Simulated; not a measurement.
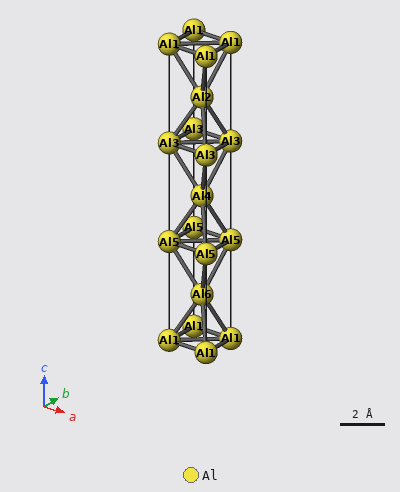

*The structure as given in the input (ball-and-stick view of the cell of the calculation, seen at an oblique angle; atoms are numbered from 1 in the order of the input).*

Near neighbours in the crystal (not all of them lie inside the picture): Al has 12 Al at 2.86 to 2.88 Å.

# Band-structure calculation, with input and output: Al

System: Al (6 atoms in the cell).
Method: DFT r2SCAN, scalar-relativistic, plane waves, PAW, no spin polarisation.

The structure was made by a generator, so it may or may not be a known phase. Figures and captions count atoms from 1; the log counts them from 0 in places.

The program's output:
```
scf.n_extra_bands = 15 over 9 filled bands (N_el = 18.0): the run solves 24 bands
Engine: dft, aarch64-unknown-linux-gnu
Pseudopotentials: kind: paw
Pseudopotential: Al, paw, valence charge 3, recommended cutoff 500 eV (meta_gga), Al.paw
Functional definition: r2SCAN
  parameter k0 = 0.174
  parameter k1 = 0.065
  parameter a1 = 4.9479
  exchange = r2scan_x(k0 = k0, k1 = k1, a1 = a1)
  correlation = r2scan_c
Crystal: 6 atoms, lattice volume = 99.853 Å³
Basis set: ecut = 500 eV, 2511 PW (Γ), exchange–correlation on 96×96×432 points (64 copies of the dense FFT grid, shifted against one another)
Bands: 24, of which v1, the nominal top of the filled ones, is band 9 counted from 1 (8 counted from 0)
Symmetry: 12 space group operations
Space group: P-6m2 (ITA 187), of the structure as read, at distance tolerance 4.6e-5 Å
k-points: 111 of 1296 (time reversal used)
Non-local potential: Al, projectors of the file, l = 0: 2, l = 1: 2, l = 2: 1
PAW form: soft (Blöchl's): semilocal exchange-correlation on the pseudo side does not see the compensation charge
PAW frozen core: Al, regenerated for the run's functional (the file was generated under x = pbe(κ = 0.804, μ = 0.2195149727645171), c = pbe(β = 0.06672455060314922))
PAW one-centre angular grid: Al, 302 points (default); XC on 160 Gauss nodes
Initial density: superposition of atomic densities (neutral atoms: chi_scale 0, normalization atom), corrected by the library's trained network
Initial wavefunctions: pseudopotential atomic-orbital guess
Functional: x = r2scan, c = r2scan; τ floored in thin density (d = 2e-4 eV/Å³)
SCF iter   1: F=—  HF=-3242.160598 eV  |F-HF|=—  |Δ(HF+E_count)|=         —  Δρ=3.86e-3  dr2=1.65e-2  dr2_τ=2.37e-2  ethr=1.77e-3  ⟨swp⟩=6.8  Hψ=17485  notcnv=0  defer=207
preconditioner: auto → none  [metal: Δε(μ)=0.049 eV  Ē_g=10.367 eV  σ=0.100 eV  W_gap=0.27  n_scr=8 (ndim 8)  ℏωp=15.8 eV  f_vac=0.000  D(μ)=2.65/eV (n_scr^D=8)  sad-step TF]
SCF iter   2: F=—  HF=-3242.201028 eV  |F-HF|=—  |Δ(HF+E_count)|=   4.04e-2  Δρ=3.15e-3  dr2=1.10e-2  dr2_τ=2.46e-5  ethr=9.16e-5  ⟨swp⟩=2.0  Hψ=5286  notcnv=0  defer=819
SCF iter   3: F=—  HF=-3242.198735 eV  |F-HF|=—  |Δ(HF+E_count)|=   2.29e-3  Δρ=4.25e-4  dr2=5.65e-4  dr2_τ=5.09e-6  ethr=6.12e-5  ⟨swp⟩=1.0  Hψ=1745  notcnv=0  defer=819
SCF iter   4: F=—  HF=-3242.201219 eV  |F-HF|=—  |Δ(HF+E_count)|=   2.48e-3  Δρ=1.18e-3  dr2=5.90e-2  dr2_τ=1.67e-5  ethr=3.14e-6  ⟨swp⟩=1.6  Hψ=1921  notcnv=0  defer=819
SCF iter   5: F=—  HF=-3242.198791 eV  |F-HF|=—  |Δ(HF+E_count)|=   2.43e-3  Δρ=2.03e-4  dr2=8.34e-4  dr2_τ=6.05e-7  ethr=3.14e-6  ⟨swp⟩=1.6  Hψ=1911  notcnv=0  defer=819
SCF iter   6: F=—  HF=-3242.198773 eV  |F-HF|=—  |Δ(HF+E_count)|=   1.83e-5  Δρ=2.40e-5  dr2=3.69e-6  dr2_τ=6.62e-9  ethr=3.14e-6  ⟨swp⟩=1.0  Hψ=1745  notcnv=0  defer=819
SCF iter   7: F=—  HF=-3242.198774 eV  |F-HF|=—  |Δ(HF+E_count)|=   1.12e-6  Δρ=1.59e-5  dr2=1.95e-6  dr2_τ=2.89e-9  ethr=2.05e-8  ⟨swp⟩=1.4  Hψ=2386  notcnv=0  defer=877
SCF iter   8: F=-3242.198774 eV  HF=-3242.198774 eV  |F-HF|=3.92e-9  |Δ(HF+E_count)|=   3.27e-7  Δρ=4.08e-6  dr2=1.88e-8  dr2_τ=4.31e-10  ethr=5.56e-10  ⟨swp⟩=12.9  Hψ=20089  notcnv=0
SCF 1 converged in 8 iterations: F = -3242.198774 eV  dr2 = 1.88e-8
  greatest PAW one-centre occupation: 0.442 electrons in one spin orbital (limit 2), on the Al atom at site 3 (counted from 0), in its partial waves of l = 0
NSCF: frozen V_eff on 129 k-points
NSCF: frozen V_eff on 156 k-points
SCF converged after 8 iterations
Free energy (F): -3242.198774 eV
Harris-Foulkes:  -3242.198774 eV  (|F-HF|=3.92e-9)
Internal energy: -3242.185295 eV  (E = F + TS)
E sigma→0 (E₀):  -3242.192034 eV
Entropy (-TS):   -0.013479 eV (-2.246 meV/atom)
Fermi energy:    7.884711 eV
--- Per-component energies (eV) ---
  E_band       = 57.661545
  E_kinetic    = 136.793480
  E_local      = 60.876605  (includes V_loc(G=0)·N_el)
  E_nonlocal   = 57.472302
  E_hartree    = 0.633912
  E_xc         = -219.593934
  E_vxc        = -186.099168  (∫ρ·V_xc dr)
  E_paw        = -2838.197270  (= ΣΔE_a)
  E_vpaw       = -20.037654  (= ΣTr[D̂ρ^β])
  E_aug_tail   = -0.000005  (compensation charges beyond the density's cutoff)
  E_vtau       = 7.387945  (kinetic-family band-sum trace: ∫τ·v_τ [+ j·A + Jᵃ·Aᵃ] dr)
  E_ewald      = -439.809737
  E_core_change = -0.360648  (= ΣΔE_core)
  E_smearing   = -0.013479  (= −TS)
  E_closure    = -0.000000  (closes the sum)
  Σ components = -3242.198774   (vs F -3242.198774, Δ=0.00e0)
--- Forces (eV/Å), atoms counted from 1 ---
  atom   1  Al     0.00000000     0.00000000     0.00000000
  atom   2  Al    -0.00000000    -0.00000000     0.00067044
  atom   3  Al     0.00000000     0.00000000     0.00188360
  atom   4  Al    -0.00000000    -0.00000000     0.00000000
  atom   5  Al     0.00000000     0.00000000    -0.00188360
  atom   6  Al    -0.00000000    -0.00000000    -0.00067044
  max |Σ_I F_I| component: 3.47e-18 eV/Å
--- Stress (GPa, compression-positive) ---
       -3.106288      -0.000000       0.000000
       -0.000000      -3.106288      -0.000000
        0.000000      -0.000000      -3.022286
  P = ⅓ Tr σ = -3.0783 GPa (-30.783 kbar)
--- Band table (eV; the first three rows and the last of 111) ---
  k-point 0: bands = ["-3.9022", "-3.1161", "-3.1155", "-0.7808", "-0.7804", "2.8567", "3.2377", "8.2655", "8.2658", "14.6904", "14.6906", "19.3115", "19.3115", "19.5925", "19.5925", "19.8934", "19.8934", "19.8940", "19.8940", "20.2122", "20.2122", "20.2127", "20.2127", "20.4728"]
  k-point 1: bands = ["-3.8529", "-3.4593", "-2.6752", "-1.5065", "0.0379", "1.9407", "4.2409", "6.8398", "9.7697", "12.9914", "16.4219", "19.3487", "19.3487", "19.6336", "19.6336", "19.6433", "19.6433", "19.6788", "19.9539", "19.9539", "20.1941", "20.1941", "20.4647", "20.4647"]
  k-point 2: bands = ["-3.7062", "-3.7042", "-2.1385", "-2.1385", "0.9460", "0.9475", "5.4953", "5.4968", "11.3473", "11.3473", "18.1342", "18.1348", "19.4586", "19.4586", "19.4612", "19.4612", "19.7546", "19.7546", "19.7568", "19.7568", "20.4683", "20.4683", "20.4683", "20.4683"]
  k-point 110: bands = ["4.5326", "4.5327", "4.5347", "4.5349", "4.6609", "4.6628", "5.3801", "5.3802", "6.1436", "6.1436", "7.0448", "7.0448", "9.0539", "9.0561", "9.2414", "9.2414", "9.2426", "9.2427", "13.8005", "13.8015", "13.9517", "13.9519", "13.9545", "13.9548"]
--- Löwdin populations: 6 sites ---
  site symbol       q [e]
     0     Al      2.9461
     1     Al      2.9461
     2     Al      2.9460
     3     Al      2.9460
     4     Al      2.9460
     5     Al      2.9461
  spilling = 0.017986 (of n_electrons = 18.000000)
--- Bader charges: 6 sites ---
  site symbol  charge [e]  shift [e]
     0     Al      0.0000     0.0000
     1     Al      0.0000     0.0000
     2     Al      0.0000     0.0000
     3     Al      0.0000     0.0000
     4     Al      0.0000     0.0000
     5     Al      0.0000     0.0000
  estimated error of the sums over rays = 3.9e-5 e
```

File bader_charges.tsv:
```
# site	symbol	x_ang	y_ang	z_ang	partial_charge_e	electrons	volume_ang3	relative_density_drop	shared_charge_e	partial_wave_shift_e
# quadrature_error_electrons = 3.9e-5
0	Al	0.0000	0.0000	0.0000	-0.00002	13.00002	16.65	-	-0.00002	0.00000
1	Al	1.4283	0.8246	11.7739	-0.00001	13.00001	16.64	-	-0.00001	0.00000
2	Al	0.0000	0.0000	9.4188	0.00000	13.00000	16.64	-	0.00000	0.00000
3	Al	1.4283	0.8246	7.0647	0.00003	12.99997	16.64	-	0.00003	0.00000
4	Al	0.0000	0.0000	4.7105	0.00000	13.00000	16.64	-	0.00000	0.00000
5	Al	1.4283	0.8246	2.3554	-0.00001	13.00001	16.64	-	-0.00001	0.00000
```

File populations.tsv:
```
# site	symbol	l	j	q
# orbitals = lowdin
# n_electrons = 18.000000
# spilling = 0.017986
0	Al	0_3S	-	0.907782
0	Al	1_3P	-	2.038278
1	Al	0_3S	-	0.907744
1	Al	1_3P	-	2.038309
2	Al	0_3S	-	0.907603
2	Al	1_3P	-	2.038421
3	Al	0_3S	-	0.907508
3	Al	1_3P	-	2.038522
4	Al	0_3S	-	0.907603
4	Al	1_3P	-	2.038421
5	Al	0_3S	-	0.907744
5	Al	1_3P	-	2.038309
```

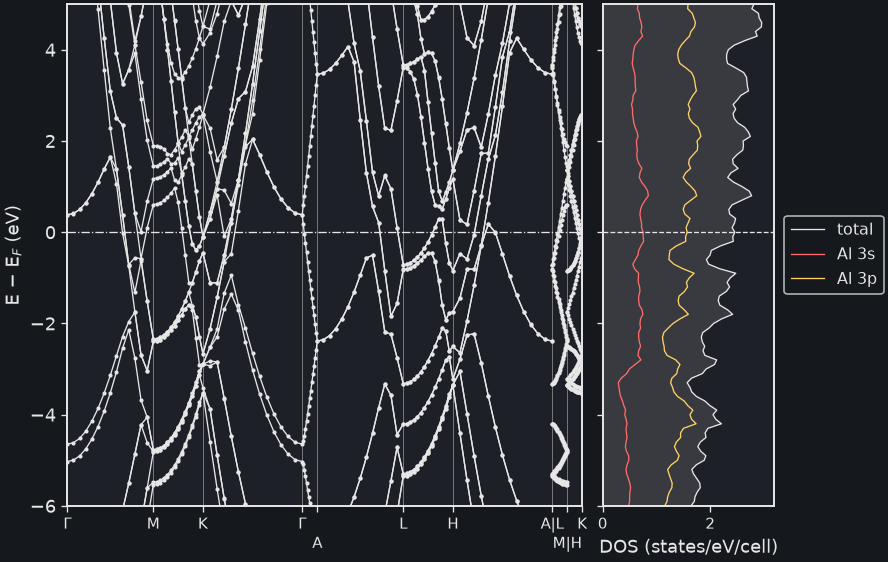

*Band structure along Γ–M–K–Γ–A–L–H–A|L–M|H–K and density of states (projected on Löwdin-orthogonalised atomic shells), with energies from the Fermi level.*

Bands cross the Fermi level: a metal at this level of theory.

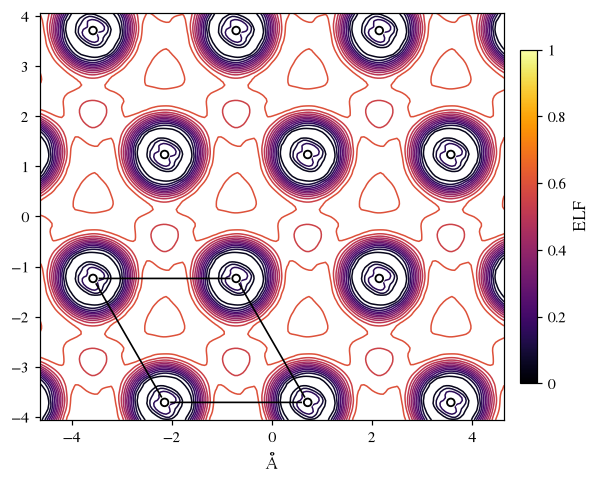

*ELF on the (001) plane of the calculation cell. Circles mark the nuclei in the plane (Al).*

Atoms in the plane: Al. Al–Al (2.86 Å): the ELF peaks at about 0.65 between the atoms. Core electrons are frozen (PAW), so the fields are smoothed inside the atomic spheres.

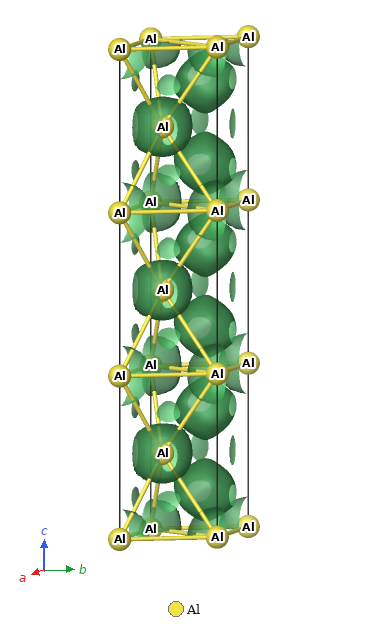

*Isosurface of the electron localisation function at 0.5 (green), seen slightly off an axis. Core shells and regions of very low density are left out. Sticks mark near contacts. The outline is the calculation cell.*

Along the contacts the grid gives the following. Al–Al (2.86 Å): the ELF peaks at about 0.65 between the atoms.

This output came from the following input.

The input:
```yaml
crystal:
  lattice:
    - [2.8566274744, -2.9e-09, 0.0]
    - [-1.4283137347, 2.4739119634, 0.0]
    - [0.0, 0.0, 14.1293201865]
  atoms:
    - { symbol: Al, position: [0.0, 0.0, 0.0] }
    - { symbol: Al, position: [0.6666666667, 0.3333333333, 0.8332949733] }
    - { symbol: Al, position: [0.0, 0.0, 0.6666160135] }
    - { symbol: Al, position: [0.6666666667, 0.3333333333, 0.5] }
    - { symbol: Al, position: [0.0, 0.0, 0.3333839865] }
    - { symbol: Al, position: [0.6666666667, 0.3333333333, 0.1667050267] }
basis:
  ecutwfc: 500
kpoints:
  mp_grid: { grid: [18, 18, 4] }
  band_path:
    path:
      - [[0.0, 0.0, 0.0], [0.5, 0.0, 0.0], [0.33333333, 0.33333333, 0.0], [0.0, 0.0, 0.0], [0.0, 0.0, 0.5], [0.5, 0.0, 0.5], [0.33333333, 0.33333333, 0.5], [0.0, 0.0, 0.5]]
      - [[0.5, 0.0, 0.5], [0.5, 0.0, 0.0]]
      - [[0.33333333, 0.33333333, 0.5], [0.33333333, 0.33333333, 0.0]]
    npoints: 14
hamiltonian:
  xc: r2scan
scf:
  occupations: { method: gaussian, width: 0.1 }
  n_extra_bands: 15
output:
  forces: true
  stress: true
  eigenvalues: true
  populations: true
  dos: { projected: true, de: 0.02, nscf_kmesh: { grid: [22, 22, 5] } }
  bader: true
  write_density: true
  write_potential: true
  elf: true
  volumetric_format: npy
```

Command:
```bash
dft run input.yaml --threads 1 --pin off --max-ram 2560MiB --backend cpu --events-out ev --progress --plain --runs-dir out
```

Results in brief:

| quantity | value |
| --- | --- |
| outcome | converged |
| space group (tolerance 0.01 Å) | P6₃/mmc (194) |
| electrons treated | 18 |
| free energy | −3242.1988 eV |
| Fermi energy | 7.885 eV |
| gap on the k-point mesh | none (metallic) |
| pressure | −3.08 GPa |
| largest force (length of the vector) | 0.002 eV/Å |
| hardware | 1 thread of Arm Neoverse V1, 24 GiB of memory available, shared host |
| wall time | 2.5 min |
| peak memory | 0.72 GiB |
